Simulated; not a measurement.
## Geometry relaxation of NiSi (part 1 of 2)

System: NiSi (P2₁3, 16 atoms in the cell).
Method: DFT PBE, scalar-relativistic, plane waves, PAW, spin-polarised.

The structure derives from an entry of the Crystallography Open Database. It belongs to a series of runs on one base structure; here: 8 of 8 Co sites taken by Ni, cell and atoms relaxed. Figures and captions count atoms from 1; the log counts them from 0 in places.

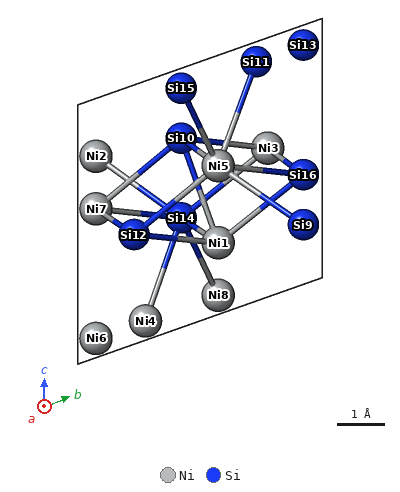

Figure 1. The structure as given in the input (ball-and-stick view of the cell of the calculation, along the a axis; atoms are numbered from 1 in the order of the input). An atom can appear more than once, as a periodic image.

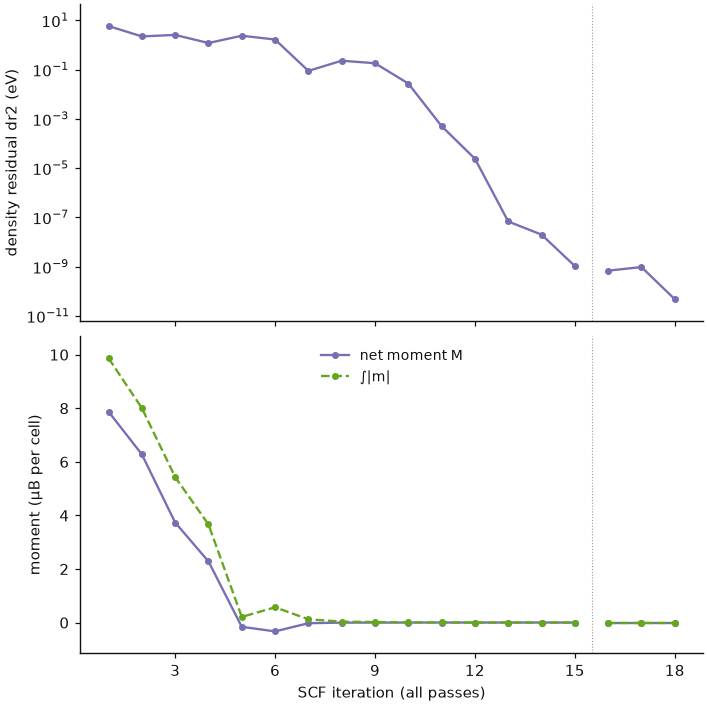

Figure 2. Convergence of the self-consistent field: density residual dr2 and magnetic moment against the SCF iteration. The dotted lines part the SCF passes of the relaxation: geometry steps, rejected trials and re-solves on a re-selected basis. The passes take 15 and 3 iterations. The net moment goes from 7.9 to 0.0 μB per cell, and ∫|m| falls to zero.

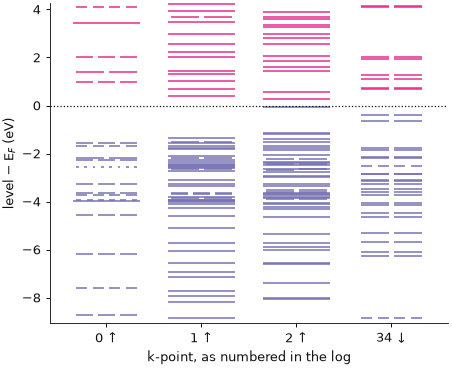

Figure 3. Kohn–Sham levels near the Fermi level (dotted) at the few k-points that the log prints; levels within 0.02 eV of each other stand side by side. The system is metallic on the full mesh.

The input that produced these results follows, with the program's output.

## Input
```yaml
crystal:
  lattice:
    - [-4.5192294903, 4.5192294903, 0.0]
    - [0.0, 4.5192294903, -4.5192294903]
    - [-4.5192294903, 0.0, -4.5192294903]
  atoms:
    - { symbol: Ni, position: [0.5743407098, 0.5743407098, 0.2769778705], spin: 2.0 }
    - { symbol: Ni, position: [0.0743407098, 0.0743407098, 0.7769778705], spin: 2.0 }
    - { symbol: Ni, position: [0.0743407098, 0.7769778705, 0.5743407098], spin: 2.0 }
    - { symbol: Ni, position: [0.5743407098, 0.2769778705, 0.0743407098], spin: 2.0 }
    - { symbol: Ni, position: [0.7769778705, 0.5743407098, 0.5743407098], spin: 2.0 }
    - { symbol: Ni, position: [0.2769778705, 0.0743407098, 0.0743407098], spin: 2.0 }
    - { symbol: Ni, position: [0.5743407098, 0.0743407098, 0.5743407098], spin: 2.0 }
    - { symbol: Ni, position: [0.0743407098, 0.5743407098, 0.0743407098], spin: 2.0 }
    - { symbol: Si, position: [0.9231890289, 0.9231890289, 0.2304329132] }
    - { symbol: Si, position: [0.4231890289, 0.4231890289, 0.7304329132] }
    - { symbol: Si, position: [0.4231890289, 0.7304329132, 0.9231890289] }
    - { symbol: Si, position: [0.9231890289, 0.2304329132, 0.4231890289] }
    - { symbol: Si, position: [0.7304329132, 0.9231890289, 0.9231890289] }
    - { symbol: Si, position: [0.2304329132, 0.4231890289, 0.4231890289] }
    - { symbol: Si, position: [0.9231890289, 0.4231890289, 0.9231890289] }
    - { symbol: Si, position: [0.4231890289, 0.9231890289, 0.4231890289] }
basis:
  ecutwfc: 420
kpoints:
  mp_grid: { grid: [8, 8, 8] }
hamiltonian:
  xc: pbe
scf:
  occupations: { method: gaussian, width: 0.1 }
output:
  forces: true
  stress: true
  eigenvalues: true
  populations: true
magnetization:
  spin_polarized: true
relax:
  adjacent_minimum: "off"
  f_tol: 0.015
  max_steps: 60
  cell: { stress_tol: 0.15 }
```

Command:
```bash
dft run input.yaml --threads 2 --pin off --max-ram 5120MiB --backend cpu --events-out ev --progress --plain --runs-dir out
```

## Log
```
Engine: dft, aarch64-unknown-linux-gnu
Pseudopotentials: kind: paw
Pseudopotential: Ni, paw, valence charge 18, recommended cutoff 420 eV (normal), Ni.paw
Pseudopotential: Si, paw, valence charge 4, recommended cutoff 420 eV (normal), Si.paw
Functional definition: PBE
  parameter kappa = 0.804
  parameter beta = 0.06672455060314922
  exchange = pbe_x(kappa = kappa, mu = beta*pi^2/3)
  correlation = pbe_c(beta = beta)
Crystal: 16 atoms, lattice volume = 184.596 Å³
Basis set: ecut = 420 eV, 3695 PW (Γ), exchange–correlation on 90×90×90 points (8 copies of the dense FFT grid, shifted against one another)
Bands: 116, of which v1, the nominal top of the filled ones, is band 88 counted from 1 (87 counted from 0)
Symmetry: 24 space group operations
Space group: P213 (ITA 198), of the structure as read, at distance tolerance 5.7e-5 Å
Magnetic group: BNS 198.9 (UNI 1511), of the structure as read, at distance tolerance 5.7e-5 Å
k-points: 35 of 512 (time reversal used)
Non-local potential: Ni, projectors of the file, l = 0: 3, l = 1: 2, l = 2: 3, l = 3: 1
Non-local potential: Si, projectors of the file, l = 0: 2, l = 1: 2, l = 2: 2
PAW form: soft (Blöchl's): semilocal exchange-correlation on the pseudo side does not see the compensation charge
PAW one-centre angular grid: Ni, 590 points (default); XC on 64 Gauss nodes
PAW one-centre angular grid: Si, 110 points (default); XC on 64 Gauss nodes
Initial density: superposition of atomic densities (chi_scale 0.1, normalization cell)
Starting moments: Σ|m| = 16 μB on 8 of 16 sites
Initial wavefunctions: pseudopotential atomic-orbital guess
Functional: x = pbe(κ = 0.804, μ = 0.2195149727645171), c = pbe(β = 0.06672455060314922)
SCF iter   1: F=—  HF=-51790.340038 eV  |F-HF|=—  |Δ(HF+E_count)|=         —  Δρ=1.01e-1 (↑1.01e-1 ↓4.66e-2)  dr2=5.83e0  dr2_m=8.58e0  M=7.870 μB ∫|m|=9.864 μB  β_m=0.30  ethr=3.10e-3  ⟨swp⟩=6.1  Hψ=30964  notcnv=0  defer=138
Mixer restart at iter 1: flushing history
preconditioner: auto → Kerker (q_TF=auto, 2.707 Å⁻¹)  [metal: Δε(μ)=0.009 eV  Ē_g=8.365 eV  σ=0.100 eV  W_gap=0.05  n_scr=58 (ndim 8)  ℏωp=28.9 eV  f_vac=0.000  D(μ)=5.57/eV (n_scr^D=50)]
spin=Collinear: Kerker preconditioning applied to the charge; magnetization (m = ρ↑ − ρ↓) channel mixes plain (no charge-response kernel on spin).
SCF iter   2: F=—  HF=-51790.912828 eV  |F-HF|=—  |Δ(HF+E_count)|=   5.73e-1  Δρ=9.00e-2 (↑5.90e-2 ↓9.00e-2)  dr2=2.21e0  dr2_m=9.10e0  M=6.276 μB ∫|m|=8.004 μB  β_m=0.65  ethr=3.10e-3  ⟨swp⟩=2.0  Hψ=12302  notcnv=0  defer=1172
SCF iter   3: F=—  HF=-51803.178797 eV  |F-HF|=—  |Δ(HF+E_count)|=    1.23e1  Δρ=7.89e-2 (↑5.02e-2 ↓7.89e-2)  dr2=2.54e0  dr2_m=6.90e0  M=3.731 μB ∫|m|=5.429 μB  β_m=0.28  ethr=1.26e-3  ⟨swp⟩=3.9  Hψ=14737  notcnv=0  defer=1172
SCF iter   4: F=—  HF=-51808.107170 eV  |F-HF|=—  |Δ(HF+E_count)|=    4.93e0  Δρ=5.41e-2 (↑3.80e-2 ↓5.41e-2)  dr2=1.19e0  dr2_m=3.50e0  M=2.282 μB ∫|m|=3.660 μB  β_m=0.68  ethr=1.26e-3  ⟨swp⟩=2.1  Hψ=11252  notcnv=0  defer=1224
SCF iter   5: F=—  HF=-51810.486591 eV  |F-HF|=—  |Δ(HF+E_count)|=    2.38e0  Δρ=2.47e-2 (↑2.01e-2 ↓2.47e-2)  dr2=2.36e0  dr2_m=2.84e-2  M=-0.160 μB ∫|m|=0.210 μB  β_m=0.88  ethr=6.76e-4  ⟨swp⟩=3.0  Hψ=14199  notcnv=0  defer=1224
SCF iter   6: F=—  HF=-51810.689832 eV  |F-HF|=—  |Δ(HF+E_count)|=   2.03e-1  Δρ=2.38e-2 (↑1.16e-2 ↓2.38e-2)  dr2=1.65e0  dr2_m=6.99e-2  M=-0.330 μB ∫|m|=0.569 μB  β_m=0.94  ethr=6.76e-4  ⟨swp⟩=2.1  Hψ=10016  notcnv=0  defer=1201
SCF iter   7: F=—  HF=-51810.688833 eV  |F-HF|=—  |Δ(HF+E_count)|=         —  Δρ=1.03e-2 (↑2.86e-3 ↓1.03e-2)  dr2=8.79e-2  dr2_m=7.22e-2  M=-0.024 μB ∫|m|=0.122 μB  β_m=0.94  ethr=6.76e-4  ⟨swp⟩=2.0  Hψ=11048  notcnv=0  defer=1210
Mixer restart at iter 7: flushing history
SCF iter   8: F=—  HF=-51810.747051 eV  |F-HF|=—  |Δ(HF+E_count)|=   5.82e-2  Δρ=8.88e-3 (↑8.88e-3 ↓6.43e-3)  dr2=2.28e-1  dr2_m=2.65e-3  M=-0.004 μB ∫|m|=0.034 μB  β_m=0.94  ethr=5.00e-5  ⟨swp⟩=2.0  Hψ=16015  notcnv=0  defer=1200
SCF iter   9: F=—  HF=-51810.726363 eV  |F-HF|=—  |Δ(HF+E_count)|=   2.07e-2  Δρ=6.79e-3 (↑5.79e-3 ↓6.79e-3)  dr2=1.80e-1  dr2_m=4.27e-4  M=-0.002 μB ∫|m|=0.019 μB  β_m=0.72  ethr=5.00e-5  ⟨swp⟩=2.0  Hψ=15040  notcnv=0  defer=1200
SCF iter  10: F=—  HF=-51810.690371 eV  |F-HF|=—  |Δ(HF+E_count)|=   3.60e-2  Δρ=2.73e-3 (↑2.19e-3 ↓2.73e-3)  dr2=2.70e-2  dr2_m=1.26e-4  M=-0.001 μB ∫|m|=0.008 μB  β_m=0.62  ethr=5.00e-5  ⟨swp⟩=2.0  Hψ=11459  notcnv=0  defer=1200
SCF iter  11: F=—  HF=-51810.683217 eV  |F-HF|=—  |Δ(HF+E_count)|=   7.15e-3  Δρ=4.16e-4 (↑2.81e-4 ↓4.16e-4)  dr2=5.01e-4  dr2_m=8.03e-6  M=-0.000 μB ∫|m|=0.002 μB  β_m=0.81  ethr=1.53e-5  ⟨swp⟩=2.0  Hψ=10350  notcnv=0  defer=1203
SCF iter  12: F=—  HF=-51810.683033 eV  |F-HF|=—  |Δ(HF+E_count)|=   1.84e-4  Δρ=9.46e-5 (↑5.88e-5 ↓9.46e-5)  dr2=2.39e-5  dr2_m=5.66e-7  M=-0.000 μB ∫|m|=0.001 μB  β_m=0.90  ethr=2.84e-7  ⟨swp⟩=2.0  Hψ=10786  notcnv=0  defer=1203
SCF iter  13: F=—  HF=-51810.683027 eV  |F-HF|=—  |Δ(HF+E_count)|=   6.76e-6  Δρ=7.55e-6 (↑2.95e-6 ↓7.55e-6)  dr2=6.76e-8  dr2_m=1.96e-8  M=-0.000 μB ∫|m|=0.000 μB  β_m=0.95  ethr=1.36e-8  ⟨swp⟩=2.0  Hψ=11206  notcnv=0  defer=1203
SCF iter  14: F=—  HF=-51810.683027 eV  |F-HF|=—  |Δ(HF+E_count)|=   2.65e-8  Δρ=1.99e-6 (↑1.99e-6 ↓1.56e-6)  dr2=1.98e-8  dr2_m=1.00e-10  M=-0.000 μB ∫|m|=0.000 μB  β_m=0.98  ethr=3.84e-11  ⟨swp⟩=2.0  Hψ=14232  notcnv=0  defer=1203
SCF iter  15: F=-51810.683027 eV  HF=-51810.683027 eV  |F-HF|=8.00e-10  |Δ(HF+E_count)|=  2.91e-10  Δρ=4.67e-7 (↑4.67e-7 ↓3.75e-7)  dr2=1.05e-9  dr2_m=4.36e-12  M=-0.000 μB ∫|m|=0.000 μB  ethr=1.12e-11  ⟨swp⟩=8.6  Hψ=37584  notcnv=0
WARN: the starting moments were not kept: the SCF closed with an absolute magnetisation of 4.4e-6 μB, where they sum to 16 μB in size (8 sites). That is at most 0.1 of that sum. Measured as dr2_m measures the in/out step, that magnetisation stands 2.7e-12 eV from none, at or under the dr2_threshold of 1.0e-7 eV: it is no larger than a step whose dr2_m would equal this threshold. The system may hold no moment; this SCF shows only that its start led to no more than that. To try another start: raise the starting moments (crystal.atoms[].spin, magnetization.per_species, magnetization.initial_magnetization, or on a non-collinear deck that types none of these the spinor_matrix: blocks that start its atoms; where the total moment is fixed, keep their sum and leave initial_magnetization as it is; typed ones take the place of any that the run laid by itself, positive ones on a crystal's lanthanoids without a Hubbard term where scf.initial_density.shell_occupations: [] is typed) or, if the notice of its spin-set hold's release reads "site moments contracting" or "site moments show no strong build", lengthen the hold (scf.mixing.spin_hold: { on: { confirm: 4 } }). Each may lead to a state that holds a moment. A second SCF, from the converged charge density, with the starting moments and any scf.initial_density.shell_occupations laid on it anew, would have followed, and was not run: the deck does not ask for one (magnetization.retry_lost_moments is false, the default). To let it run, set magnetization.retry_lost_moments: true and run the deck again, where that key's refused combinations let it; where memory then withholds it, that run's warning says so.
SCF 1 converged in 15 iterations: F = -51810.683027 eV  dr2 = 1.05e-9
  greatest PAW one-centre occupation: 1.001 electrons in one spin orbital (limit 2), on the Ni atom at site 5 (counted from 0), in its partial waves of l = 1
relax step   1: F+E_penalty+E_count = -51810.68302653 eV  Δ(F+E_penalty+E_count) = +0.000e0 eV  max|allowed force component| = 7.038e-4 eV/Å  Δτ_max = 0.0000 Å  P = -0.038 GPa  Ω = 184.596 Å³  (15 SCF iters, dr2 threshold 1.00e-7 eV, accepted)
Initial density: handed on by an earlier stage of this run
Starting moments: Σ|m| = 16 μB on 8 of 16 sites; this step starts from the density that it was given
Initial wavefunctions: pseudopotential atomic-orbital guess (no wavefunctions were taken with the density)
iter 1 solved again at ethr=9.67e-8 eV; its pass at ethr=3.10e-3 eV (dr2=1.70e-4 eV) is discarded
SCF iter   1: F=—  HF=-51810.682850 eV  |F-HF|=—  |Δ(HF+E_count)|=         —  Δρ=4.26e-7 (↑4.26e-7 ↓3.06e-7)  dr2=6.83e-10  dr2_m=7.01e-12  M=-0.000 μB ∫|m|=0.000 μB  β_m=0.65  ethr=9.67e-8  ⟨swp⟩=3.1  Hψ=56236  notcnv=0
eigensolver tolerance schedule: the retry pair's looser diagonalisation over-reported the residual by 249191.57 of it (diagonalisation noise at an unbounded share of the residual, at the tolerance the schedule requests for it); recorded, not acted on — ethr = c·dr2/N_el stays at c = 1.0e-1
preconditioner: auto → Kerker (q_TF=auto, 2.127 Å⁻¹)  [metal: Δε(μ)=0.029 eV  Ē_g=8.520 eV  σ=0.100 eV  W_gap=0.16  n_scr=26 (ndim 8)  ℏωp=28.9 eV  f_vac=0.000  D(μ)=4.73/eV (n_scr^D=26)]
spin=Collinear: Kerker preconditioning applied to the charge; magnetization (m = ρ↑ − ρ↓) channel mixes plain (no charge-response kernel on spin).
SCF iter   2: F=—  HF=-51810.683027 eV  |F-HF|=—  |Δ(HF+E_count)|=   1.76e-4  Δρ=5.39e-7 (↑4.71e-7 ↓5.39e-7)  dr2=9.52e-10  dr2_m=2.14e-12  M=-0.000 μB ∫|m|=0.000 μB  β_m=0.30  ethr=1.00e-12  ⟨swp⟩=3.0  Hψ=18711  notcnv=0
SCF iter   3: F=-51810.683027 eV  HF=-51810.683027 eV  |F-HF|=7.28e-12  |Δ(HF+E_count)|=  4.07e-10  Δρ=9.55e-8 (↑9.55e-8 ↓9.19e-8)  dr2=4.73e-11  dr2_m=1.67e-12  M=-0.000 μB ∫|m|=0.000 μB  ethr=1.00e-12  ⟨swp⟩=4.0  Hψ=27518  notcnv=0
the starting moments were not kept: the SCF closed with an absolute magnetisation of 2.7e-6 μB, where they sum to 16 μB in size (8 sites). That is at most 0.1 of that sum. Measured as dr2_m measures the in/out step, that magnetisation stands 1.0e-12 eV from none, at or under the dr2_threshold of 1.4e-9 eV: it is no larger than a step whose dr2_m would equal this threshold.
SCF 2 converged in 3 iterations: F = -51810.683027 eV  dr2 = 4.73e-11
  greatest PAW one-centre occupation: 1.001 electrons in one spin orbital (limit 2), on the Ni atom at site 7 (counted from 0), in its partial waves of l = 1
relax step   2: F+E_penalty+E_count = -51810.68302653 eV  Δ(F+E_penalty+E_count) = -7.130e-10 eV  max|allowed force component| = 7.036e-4 eV/Å  Δτ_max = 0.0000 Å  P = -0.038 GPa  Ω = 184.596 Å³  stress off target by 3.80e-2 GPa  SCF on the basis re-selected at this cell (its energy is not comparable with the rows above)  (3 SCF iters)
basis re-selected at this cell: Δ(F+E_penalty+E_count) = -7.130e-10 eV, ΔP = -0.000 GPa vs the last step (what re-selecting the basis moved, of the pressure what is left beyond the Pulay correction that the steps carried, after the strain that the cell walked since its last selection, with what the two solves' SCF thresholds leave and, on support functions, any second-order correction that the steps lacked; it is no measure of the basis error at this ecutwfc). This SCF's stress stands 3.80e-2 GPa from its target on what of the cell is left free (relax.cell.stress_tol is 1.50e-1 GPa) and its largest allowed force component is 7.04e-4 eV/Å (relax.f_tol is 1.50e-2 eV/Å): within both
SCF converged after 3 iterations
Magnetization: -0.0000 μB (88.0000 up, 88.0000 down)
Absolute magnetization: 0.0000 μB (∫|ρ↑−ρ↓|, with the PAW one-centre terms)
Spin contamination: 0.0000 ħ² per cell (⟨S²⟩ above its minimum at these occupations)
Per-site moments (μB) at R_I (Å): [(-1.657178435528884e-7, 0.976094695863138), (-1.6571784329628235e-7, 0.9760946958631382), (-1.6571784361937653e-7, 0.976094695863138), (-1.6571784368256177e-7, 0.976094695863138), (-1.657178439822374e-7, 0.976094695863138), (-1.6571784311208886e-7, 0.976094695863138), (-1.657178436839748e-7, 0.976094695863138), (-1.6571784384864958e-7, 0.9760946958631378), (-1.0454557569858524e-8, 0.9760946958631382), (-1.0454557311482135e-8, 0.976094695863138), (-1.0454557374215294e-8, 0.976094695863138), (-1.0454557289372191e-8, 0.976094695863138), (-1.0454557613281676e-8, 0.976094695863138), (-1.0454557544315764e-8, 0.976094695863138), (-1.0454557147068353e-8, 0.9760946958631378), (-1.0454557300804679e-8, 0.976094695863138)]
Free energy (F): -51810.683027 eV
Harris-Foulkes:  -51810.683027 eV  (|F-HF|=7.28e-12)
Internal energy: -51810.659386 eV  (E = F + TS)
E sigma→0 (E₀):  -51810.671206 eV
Entropy (-TS):   -0.023641 eV (-1.478 meV/atom)
Fermi energy:    16.228533 eV
```

The PBE cell relaxation behind this (16 atoms in its input) took 5.6 min of wall time on 2 threads of Arm Neoverse V1, with a peak memory of 1.3 GiB. The host was shared, so the time is rough. The program was a development build.
